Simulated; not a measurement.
# La₂O₃: electron bands

La₂O₃ (space group P3̄m1, No. 164), a = 3.931 Å and c = 6.112 Å. These bands were calculated with the LDA functional and spin–orbit coupling (a plane-wave cutoff of 420 eV and 6 × 6 × 4 k-points). Dots are the computed points. Zero is the top of the valence band.

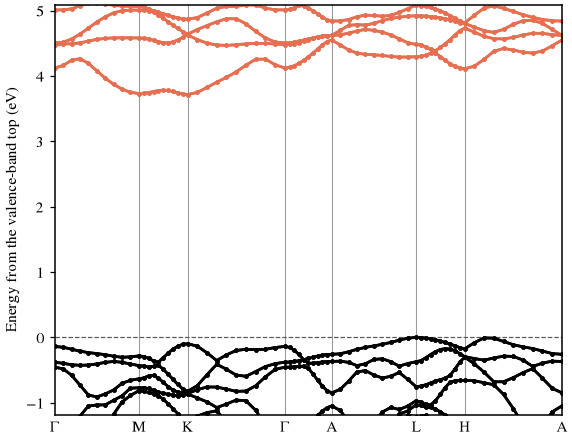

## Read from the plot

1. Where on the path is the highest filled state?
2. Where is the bottom of the conduction band?
3. Is the gap on this path direct, and how large is it?

## Answers

1. At L. Another maximum, between H and A (about 20 % of the way from H), lies only 7 meV lower.
2. At K.
3. Indirect, 3.72 eV; the smallest vertical gap is 3.81 eV.

LDA as a rule gives too small a gap, so the measured one is probably larger.

Cost of the run (SCF and bands, LDA, spin-orbit, La2O3, 5 atoms, k-mesh 6×6×4, cutoff 420 eV): 22 s of wall time on 1 × NVIDIA H100 80GB HBM3 (shared by up to 4 runs) with 3 threads of AMD EPYC 7R13 (Zen 3), shared host.
